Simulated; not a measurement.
# Single-point calculation of AlGaN2

- system: AlGaN2 (Cm, 8 atoms in the cell)
- method: DFT PBEsol, scalar-relativistic, plane waves, PAW, PAW set soft_1, no spin polarisation

The structure derives from a Materials Project entry. Figures and captions count atoms from 1; the log counts them from 0 in places.

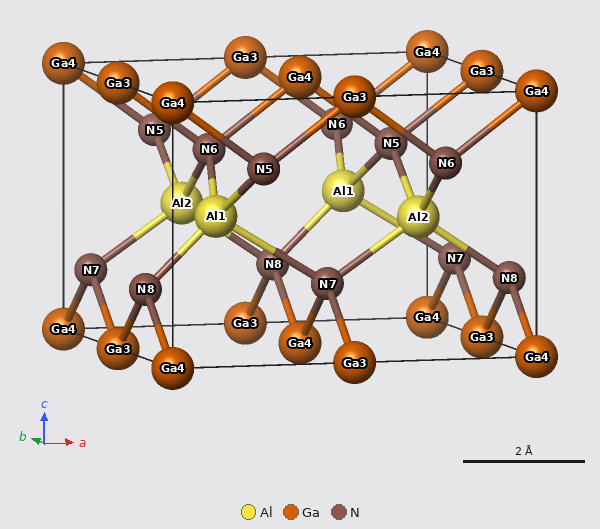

*The input geometry (ball-and-stick view of the cell 2 times as large as that of the calculation, set on its symmetry axes, seen slightly off an axis; atoms are numbered from 1 in the order of the input). An atom can appear more than once, as a periodic image.*

Near neighbours in the periodic cell (some may lie outside the picture): Al has 4 N at 1.69 to 2.26 Å; Ga has 4 N at 1.95 Å; N has 2 Al at 1.69 to 2.26 Å and 2 Ga at 1.95 Å.

The input
```yaml
crystal:
  lattice:
    - [0.0, 0.0, 4.4229814814]
    - [3.1426171979, 3.1426171979, 0.0]
    - [-3.1426171979, 3.1426171979, 0.0]
  atoms:
    - { symbol: Al, position: [0.5265657906, 0.4439161728, 0.0560838272] }
    - { symbol: Al, position: [0.5, 0.0, 0.5] }
    - { symbol: Ga, position: [0.0, 0.5, 0.5] }
    - { symbol: Ga, position: [0.0, 0.0, 0.0] }
    - { symbol: "N", position: [0.7396036575, 0.25, 0.75] }
    - { symbol: "N", position: [0.7396036575, 0.75, 0.25] }
    - { symbol: "N", position: [0.2603963425, 0.75, 0.75] }
    - { symbol: "N", position: [0.2603963425, 0.25, 0.25] }
basis:
  ecutwfc: 420
kpoints:
  mp_grid: { grid: [6, 6, 6] }
hamiltonian:
  xc: pbesol
  pseudopotentials: { kind: paw, paw: { folder: soft_1 } }
scf:
  occupations: { method: gaussian, width: 0.05 }
output:
  forces: true
  stress: true
  eigenvalues: true
  write_density: true
  write_potential: true
  elf: true
  volumetric_format: npy
```

Launched with:
```bash
dft run input.yaml --threads 2 --pin off --max-ram 4096MiB --backend cpu --events-out ev --progress --plain --runs-dir out
```

Output
```
Warning: [file] the record states the generating functional pbe (its physics header spells it `PBE`), which answers neither for hamiltonian.xc's functional nor for the pbesol family's — results may be inconsistent (PPs are generated against a specific XC)
Warning: [file] the record states the generating functional pbe (its physics header spells it `PBE`), which answers neither for hamiltonian.xc's functional nor for the pbesol family's — results may be inconsistent (PPs are generated against a specific XC)
Warning: [file] the record states the generating functional pbe (its physics header spells it `PBE`), which answers neither for hamiltonian.xc's functional nor for the pbesol family's — results may be inconsistent (PPs are generated against a specific XC)
Engine: dft, aarch64-unknown-linux-gnu
Pseudopotentials: kind: paw
Pseudopotential: Al, paw, valence charge 3, recommended cutoff 420 eV (normal), [file]
Pseudopotential: Ga, paw, valence charge 13, recommended cutoff 420 eV (normal), [file]
Pseudopotential: N, paw, valence charge 5, recommended cutoff 420 eV (normal), [file]
Functional definition: PBEsol
  exchange = pbesol_x
  correlation = pbesol_c
Crystal: 8 atoms, lattice volume = 87.363 Å³
Basis set: ecut = 420 eV, 1743 PW (Γ), exchange–correlation on 60×60×60 points (8 copies of the dense FFT grid, shifted against one another)
Bands: 34, of which v1, the nominal top of the filled ones, is band 26 counted from 1 (25 counted from 0)
Symmetry: 2 space group operations
Space group: Cm (ITA 8), of the structure as read, at distance tolerance 4.4e-5 Å
k-points: 68 of 216 (time reversal used)
Non-local potential: Al, projectors of the file, l = 0: 2, l = 1: 2, l = 2: 1
Non-local potential: Ga, projectors of the file, l = 0: 2, l = 1: 2, l = 2: 3, l = 3: 1
Non-local potential: N, projectors of the file, l = 0: 2, l = 1: 2, l = 2: 1
PAW form: soft (Blöchl's): semilocal exchange-correlation on the pseudo side does not see the compensation charge
PAW frozen core: Al, regenerated for the run's functional, and the local potential with it (the file was generated under x = pbe(κ = 0.804, μ = 0.2195149727645171), c = pbe(β = 0.06672455060314922))
PAW frozen core: Ga, regenerated for the run's functional, and the local potential with it (the file was generated under x = pbe(κ = 0.804, μ = 0.2195149727645171), c = pbe(β = 0.06672455060314922))
PAW frozen core: N, regenerated for the run's functional, and the local potential with it (the file was generated under x = pbe(κ = 0.804, μ = 0.2195149727645171), c = pbe(β = 0.06672455060314922))
PAW one-centre angular grid: Al, 110 points (default); XC on 64 Gauss nodes
PAW one-centre angular grid: Ga, 590 points (default); XC on 64 Gauss nodes
PAW one-centre angular grid: N, 110 points (default); XC on 64 Gauss nodes
Initial density: superposition of atomic densities (chi_scale 0.1, normalization cell, long waves kept (reshape's long-wave potential 0.05 eV rms))
Initial wavefunctions: pseudopotential atomic-orbital guess
Functional: x = pbesol(κ = 0.804, μ = 0.12345679012345678), c = pbesol(β = 0.046)
SCF iter   1: F=—  HF=-10060.218032 eV  |F-HF|=—  |Δ(HF+E_count)|=         —  Δρ=1.21e-1  dr2=1.24e1  ethr=3.10e-3  ⟨swp⟩=6.4  Hψ=9802  notcnv=0  defer=8
preconditioner: auto → Resta (q_TF=auto, 2.502 Å⁻¹)  ε∞=4.1  [insulator: Δε(μ)=2.783 eV  Ē_g=16.345 eV  σ=0.050 eV  W_gap=1.00  n_scr=26 (ndim 8)  ℏωp=28.6 eV  f_vac=0.000  D(μ)=0.00/eV (n_scr^D=0)  ε∞_Penn≈4.1]
SCF iter   2: F=—  HF=-10056.734811 eV  |F-HF|=—  |Δ(HF+E_count)|=    3.48e0  Δρ=4.73e-2  dr2=1.11e0  ethr=3.10e-3  ⟨swp⟩=3.0  Hψ=5239  notcnv=0  defer=213
SCF iter   3: F=—  HF=-10056.432963 eV  |F-HF|=—  |Δ(HF+E_count)|=   3.02e-1  Δρ=1.99e-2  dr2=2.40e-1  ethr=2.14e-3  ⟨swp⟩=2.0  Hψ=2471  notcnv=0  defer=213
SCF iter   4: F=—  HF=-10056.371610 eV  |F-HF|=—  |Δ(HF+E_count)|=   6.14e-2  Δρ=2.64e-3  dr2=4.94e-3  ethr=4.61e-4  ⟨swp⟩=3.0  Hψ=4188  notcnv=0  defer=213
SCF iter   5: F=—  HF=-10056.373414 eV  |F-HF|=—  |Δ(HF+E_count)|=   1.80e-3  Δρ=2.46e-3  dr2=2.98e-3  ethr=9.49e-6  ⟨swp⟩=2.0  Hψ=4187  notcnv=0  defer=213
SCF iter   6: F=—  HF=-10056.372353 eV  |F-HF|=—  |Δ(HF+E_count)|=   1.06e-3  Δρ=2.46e-4  dr2=4.15e-5  ethr=5.74e-6  ⟨swp⟩=2.0  Hψ=3835  notcnv=0  defer=213
SCF iter   7: F=—  HF=-10056.372381 eV  |F-HF|=—  |Δ(HF+E_count)|=   2.86e-5  Δρ=6.74e-5  dr2=3.18e-6  ethr=7.99e-8  ⟨swp⟩=2.0  Hψ=3984  notcnv=0  defer=213
SCF iter   8: F=—  HF=-10056.372384 eV  |F-HF|=—  |Δ(HF+E_count)|=   2.41e-6  Δρ=5.66e-5  dr2=2.81e-6  ethr=6.12e-9  ⟨swp⟩=2.0  Hψ=3870  notcnv=0  defer=213
SCF iter   9: F=—  HF=-10056.372383 eV  |F-HF|=—  |Δ(HF+E_count)|=   5.37e-7  Δρ=1.72e-5  dr2=2.61e-7  ethr=5.40e-9  ⟨swp⟩=2.1  Hψ=3703  notcnv=0  defer=213
SCF iter  10: F=-10056.372383 eV  HF=-10056.372383 eV  |F-HF|=3.86e-9  |Δ(HF+E_count)|=   2.92e-8  Δρ=3.75e-6  dr2=1.15e-8  ethr=1.92e-10  ⟨swp⟩=14.1  Hψ=14849  notcnv=0
SCF 1 converged in 10 iterations: F = -10056.372383 eV  dr2 = 1.15e-8
  greatest PAW one-centre occupation: 0.996 electrons in one spin orbital (limit 2), on the Ga atom at site 3 (counted from 0), in its partial waves of l = 2
```

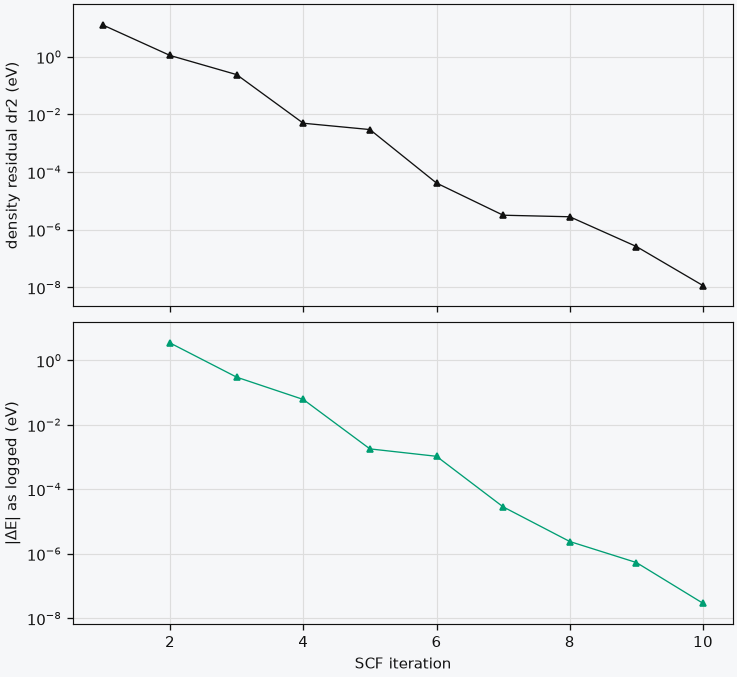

*Convergence of the self-consistent field: density residual dr2 and size of the energy change against the SCF iteration.*

The residual falls at every step.

```
SCF converged after 10 iterations
Free energy (F): -10056.372383 eV
Harris-Foulkes:  -10056.372383 eV  (|F-HF|=3.86e-9)
Internal energy: -10056.372383 eV  (E = F + TS)
E sigma→0 (E₀):  -10056.372383 eV
Fermi energy:    9.308307 eV
--- Per-component energies (eV) ---
  E_band       = -5.676441
  E_kinetic    = 793.651871
  E_local      = -3847.224423  (includes V_loc(G=0)·N_el)
  E_nonlocal   = -16.724594
  E_hartree    = 2229.723345
  E_xc         = -438.692697
  E_vxc        = -474.369541  (∫ρ·V_xc dr)
  E_paw        = -5321.392553  (= ΣΔE_a)
  E_vpaw       = -920.459795  (= ΣTr[D̂ρ^β])
  E_aug_tail   = 0.002989  (compensation charges beyond the density's cutoff)
  E_ewald      = -3457.592953
  E_core_change = 1.876632  (= ΣΔE_core)
  E_smearing   = -0.000000  (= −TS)
  E_closure    = -0.000000  (closes the sum)
  Σ components = -10056.372383   (vs F -10056.372383, Δ=0.00e0)
--- Forces (eV/Å), atoms counted from 1 ---
  atom   1  Al     6.06262968     0.00000000     0.65115450
  atom   2  Al    -1.63943536     0.00000000    -0.42622945
  atom   3  Ga    -0.22545954     1.35691515     0.59203447
  atom   4  Ga    -0.22545954    -1.35691515     0.59203447
  atom   5  N     -0.32700520    -0.15439457     0.16760615
  atom   6  N     -0.32700520     0.15439457     0.16760615
  atom   7  N     -0.60926326     0.00000000     0.21220552
  atom   8  N     -2.70898135     0.00000000    -1.95636551
  max |Σ_I F_I| component: 4.63e-5 eV/Å
--- Stress (GPa, compression-positive) ---
        4.716752       0.000000       4.745142
        0.000000       0.085495      -0.000000
        4.745176      -0.000000       5.518166
  P = ⅓ Tr σ = 3.4401 GPa (34.401 kbar)
--- Band table (eV; the first three rows and the last of 68) ---
  k-point 0: bands = ["-7.3646", "-6.0232", "-5.8629", "-5.5359", "-4.7862", "-4.7837", "-4.7822", "-4.7379", "-4.6241", "-4.6148", "-4.5729", "-3.6386", "-3.3618", "-2.9683", "2.0165", "2.5777", "3.2822", "5.7558", "5.7729", "5.8381", "5.8731", "5.9899", "6.3322", "8.0889", "8.2955", "8.5887", "10.0279", "11.4670", "11.8092", "12.2644", "14.3988", "15.6201", "16.8662", "19.4765"]
  k-point 1: bands = ["-7.2556", "-6.0349", "-5.8901", "-5.5376", "-4.7924", "-4.7809", "-4.7694", "-4.7158", "-4.6470", "-4.6326", "-4.5832", "-3.6919", "-3.4556", "-2.9874", "2.2791", "2.6927", "3.4721", "5.4869", "5.5417", "5.6435", "5.8046", "5.9757", "6.2220", "7.6443", "8.0167", "8.3726", "10.6342", "12.0736", "12.3032", "12.7644", "14.7222", "16.0615", "17.1511", "18.9800"]
  k-point 2: bands = ["-6.9723", "-6.1099", "-5.9491", "-5.5424", "-4.7994", "-4.7588", "-4.7274", "-4.7151", "-4.6622", "-4.6564", "-4.6055", "-4.0927", "-3.4395", "-2.9333", "2.8033", "2.9927", "3.9974", "4.9244", "5.0342", "5.1531", "5.4035", "6.2212", "6.4189", "6.5790", "7.6408", "7.9924", "11.7585", "13.1017", "13.5149", "13.9656", "15.4220", "16.8528", "17.8754", "18.2041"]
  k-point 67: bands = ["-6.4364", "-6.2264", "-5.9707", "-5.5623", "-4.7722", "-4.7678", "-4.6628", "-4.6586", "-4.6484", "-4.6475", "-4.1109", "-4.0734", "-3.5640", "-3.2288", "0.8186", "1.4848", "2.1478", "2.3597", "6.6473", "6.9338", "7.1125", "7.3691", "7.6680", "7.8817", "8.0292", "8.4654", "13.1360", "13.2848", "14.6798", "14.7065", "15.9532", "17.5791", "17.7667", "18.0210"]
```

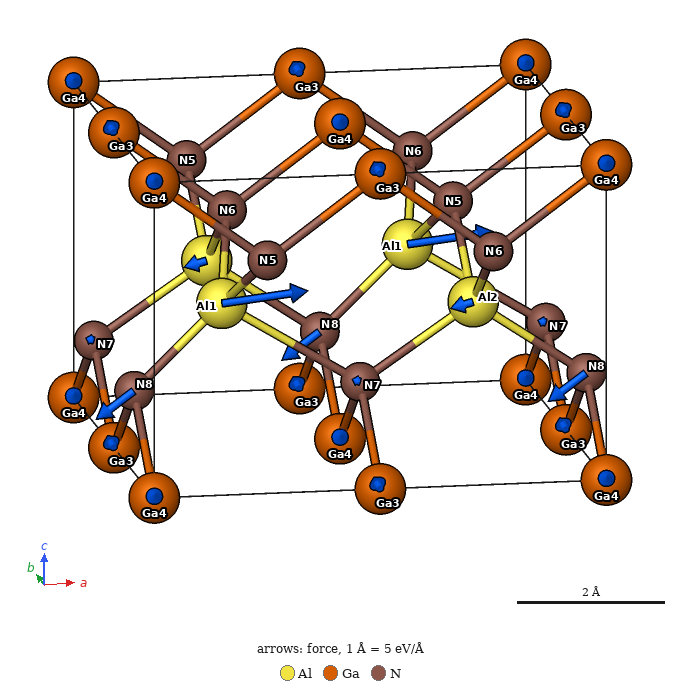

*Forces on the atoms as blue arrows (ball-and-stick view of the cell 2 times as large as that of the calculation, set on its symmetry axes, seen slightly off an axis; atoms are numbered from 1 in the order of the input); the smallest are left out.*

The largest act on Al1 (6.10 eV/Å); N8 (3.34 eV/Å). The geometry is not a stationary point of this energy.

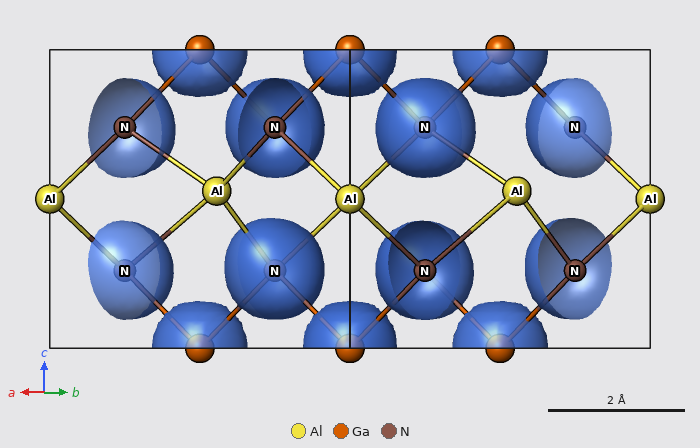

*Isosurface of the valence electron density at 1 e/Å³ (blue), seen along [110]. Sticks mark near contacts. The outline is the cell set on symmetry axes.*

At this value the density breaks into separate islands; it holds about 60 % of the electrons treated as valence (semicore included). It is pinched off along the Al–N (1.69 Å), Ga–N (1.95 Å) and Al–N (1.87 Å) contacts. On the grid the lowest density along these lines, outside the cores, is 0.78 e/Å³ (Al–N, 1.69 Å), 0.7 e/Å³ (Ga–N, 1.95 Å) and 0.59 e/Å³ (Al–N, 1.87 Å). In a PAW calculation such maps are meaningful between the atoms, not at the nuclei.

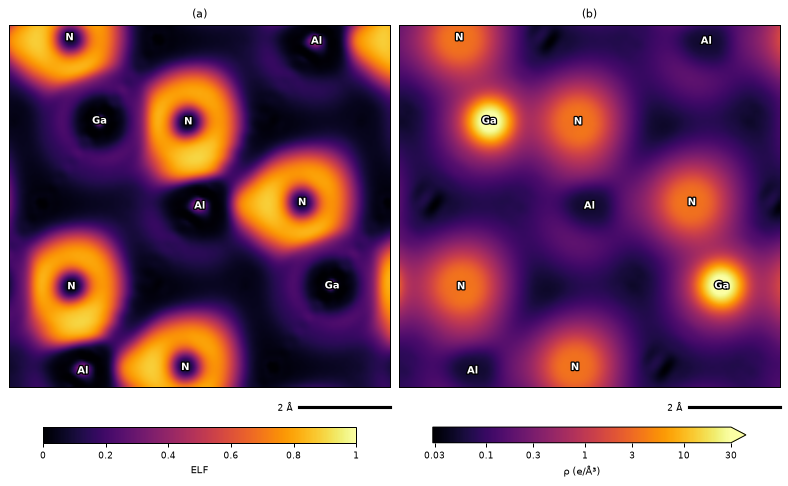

*(a) ELF; (b) valence pseudo-density on the (111) plane of the conventional cell.*

The section cuts through Al, Ga and N sites. Ga–N (1.95 Å): the density is about 0.74 e/Å³ at the midpoint; the ELF is about 0.50 at the midpoint. Away from the nuclei the density in this plane falls to 0.03 e/Å³ at its lowest.

Key numbers

- outcome: converged
- space group (tolerance 0.01 Å): Cm (8)
- electrons treated: 52
- free energy: −10056.3724 eV
- Fermi energy: 9.308 eV
- gap on the k-point mesh: 1.44 eV
- pressure: 3.44 GPa
- largest force (length of the vector): 6.097 eV/Å
- hardware: 2 threads of Arm Neoverse N1, 98 GiB of memory available, shared host
- wall time: 27 s (CPU time 52 s)
- peak memory: 0.42 GiB

Remarks

The program warns: the PAW datasets were made with another functional.
